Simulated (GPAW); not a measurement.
# Real and imaginary parts of ε for SnS₂

Berndtite-2T (SnS₂), space group P3̄m1 (No. 164); a = 3.639 Å and c = 5.868 Å. The response was computed with LDA in GPAW, with local fields in the random-phase approximation (RPA), on a mesh of 18 × 18 × 12 k-points, with Lorentzian lines of 0.20 eV full width, widened afterwards by a Gaussian of 0.33 eV to dampen the ripples of the k-mesh.

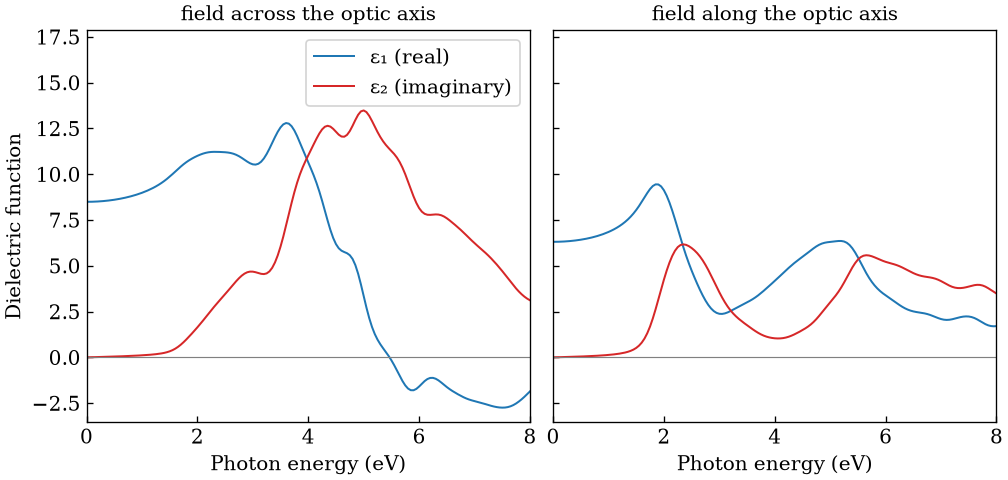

The curve of ε₁ starts from ε∞ = 8.49 with the field across the optic axis, which gives a refractive index of 2.91 for light well below the gap. ε₂ is largest at 5.0 eV, where it reaches 13.5. ε₁ turns negative at 5.5 eV. With the field along the optic axis, ε₁ starts from 6.30 (an index of 2.51). ε₂ is largest at 2.4 eV, where it reaches 6.17, with a further clear peak at 5.7 eV. This ε₁ stays positive throughout the range shown. The smallest vertical gap on the mesh is 1.73 eV.

Small bumps, above all near the onset, can be left over from the k-mesh. The attraction between electron and hole is left out; it would move strength to lower energies. The smallest gap of all, 1.21 eV on the mesh, is indirect; the weak absorption that sets in there needs phonons and is missing here. LDA as a rule gives too small gaps, so direct absorption probably starts at a higher energy in the real crystal. Spin–orbit coupling, sizeable for Sn, isn't included.

Measured cost of this study's runs, whether or not they are used above (GPAW, LDA, SnS2, 3 atoms, cutoff 450 eV), all on 1 thread of Arm Neoverse V1, shared host:

| run | k-mesh | local-field cutoff | wall time |
| --- | --- | --- | --- |
| SCF | 9×9×4 | – | 20 s |
| states at fixed density | 18×18×12 | – | 12 min |
| dielectric function | 18×18×12 | 60 eV | 48 s |

Each time is that of one step. Some steps read the files of earlier runs, which need not all be listed here.
